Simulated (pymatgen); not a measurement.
# Two forms of Li₂CO₃ told apart by their powder lines

Li₂CO₃ is shown here in two structures: hexagonal P6₃/mcm with a = 4.457 Å and c = 5.125 Å, and monoclinic C2/c with a = 8.359 Å, b = 4.973 Å, c = 6.197 Å and β = 114.8°. Both patterns are computed, not measured: kinematic X-ray intensities for Fe Kα radiation (1.9373 Å) from 10° to 75°, with the atoms at rest and neutral spherical atoms. Lines under 0.5 % of the strongest are left out.

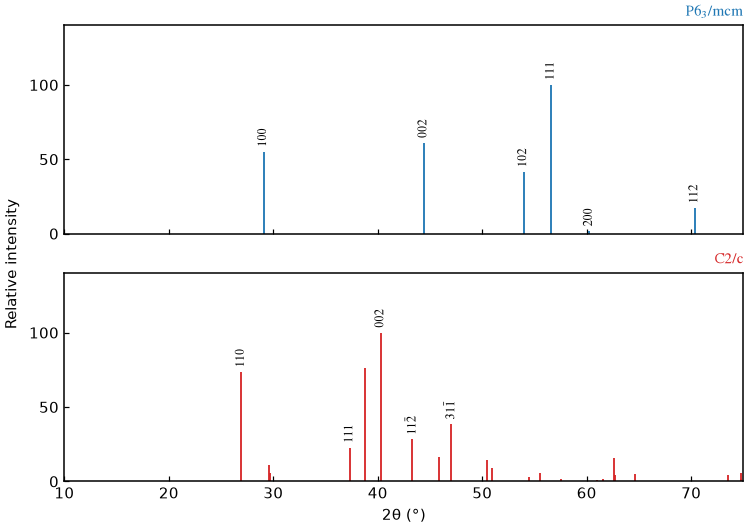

A line at 56.59° (100 %) points to P6₃/mcm: C2/c has none within 0.6° of it. A line at 40.30° (100 %) points to C2/c: P6₃/mcm has none within 0.6° of it. The P6₃/mcm form takes 7.3 Å³ an atom, the C2/c form 9.7 Å³. The simulation doesn't tell which of the two is stable.

Measured cost of the runs behind these results (pymatgen, X-ray powder pattern, Li2CO3): 2 runs, 1.9 to 2 s each, on 1 thread of AMD EPYC 7R43 (Zen 3), shared host.
